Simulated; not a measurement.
## CuH2Se (charge +1): single-point calculation

System: CuH2Se, charge +1.
Method: RKS PBE0-D4/def2-TZVPPD.

The geometry: rigid move from PBE0-D4/def2-TZVP.

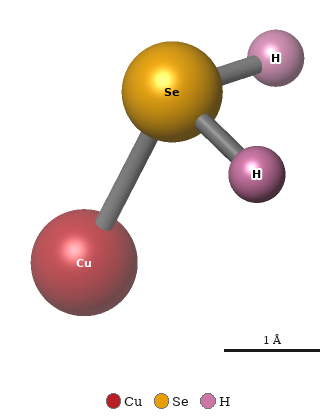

*The structure (ball-and-stick view, seen at a tilt). Sticks mark near contacts.*

Bond lengths as drawn: Cu–Se 2.45 Å and H–Se 1.48 Å.

Input file
```yaml
crystal:
  periodic: [false, false, false]
  atoms:
    - {symbol: Cu, position_ang: [0.494964, -0.763600, -1.657238]}
    - {symbol: Se, position_ang: [-0.338663, 0.704620, 0.121044]}
    - {symbol: H, position_ang: [-1.081751, -0.346207, 0.841616]}
    - {symbol: H, position_ang: [0.833693, 0.546908, 1.002150]}
basis:
  gaussian: {orbitals: "def2-TZVPPD.json"}
total_charge: 1
hamiltonian: {xc: pbe0, dispersion: d4}
output: {orbitals: {seedname: orbitals}}
```

Launch command:
```bash
dft run in.yaml --threads 2 --pin off --events-out ev --progress --plain --max-ram 5222MiB
```

Output
```
Functional definition: PBE0
  name "PBE0"
  cite "Adamo & Barone, J. Chem. Phys. 110, 6158 (1999) doi:10.1063/1.478522"
  cite "Perdew, Burke & Ernzerhof, Phys. Rev. Lett. 77, 3865 (1996) doi:10.1103/PhysRevLett.77.3865"
  parent pbe
  parameter a = 0.25
  parameter kappa = 0.804
  parameter beta = 0.06672455060314922
  exchange = (1 - a)*pbe_x(kappa = kappa, mu = beta*pi^2/3) + a*exact_x
  correlation = pbe_c(beta = beta)
1157 factors; their error is unknown
mean field evaluation 1: about -109980.8173 eV, gradient 1.6e2 eV
mean field evaluation 2: about -108990.6576 eV, gradient 5.6e2 eV
mean field evaluation 4: about -109994.4543 eV, gradient 8.5e1 eV
mean field evaluation 8: about -110001.6181 eV, gradient 3.4e-1 eV
mean field evaluation 16: about -110002.0181 eV, gradient 1.5e-4 eV
mean field -110002.01811131 eV, -4042.4996035447 hartree, gradient 4.6e-5 eV, S^2 0.000000; 0 other end points of the search recorded, 0 dependent functions left out
reference -110002.01814275 eV, -4042.4996047000 hartree; 32, 32 occupied and 126, 126 virtual orbitals, 1157 factors
Total energy: -110002.06721130 eV, -4042.5014079362 hartree
```

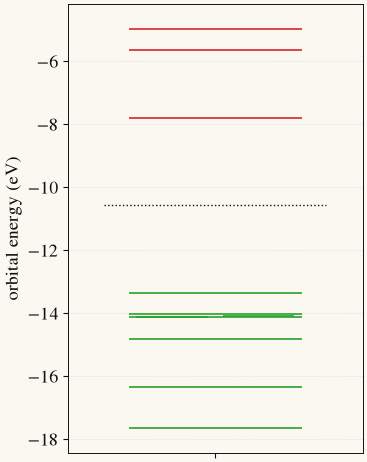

*Orbital energies near the frontier; the dotted line parts filled from empty levels, and levels within 0.02 eV of each other stand side by side.*

Highest filled −13.36 eV, lowest empty −7.81 eV, 5.55 eV apart.

Summary

```tsv
quantity	value
outcome	converged
total energy	−110002.0672 eV
mean-field energy	−110002.0181 eV
dispersion energy	−0.0491 eV
SCF solution under orbital rotations	stable
HOMO	−13.36 eV
LUMO	−7.81 eV
hardware	2 threads of Intel Xeon, 54 GiB of memory available, shared host
wall time	2.2 s (CPU time 3.9 s)
peak memory	0.39 GiB
```
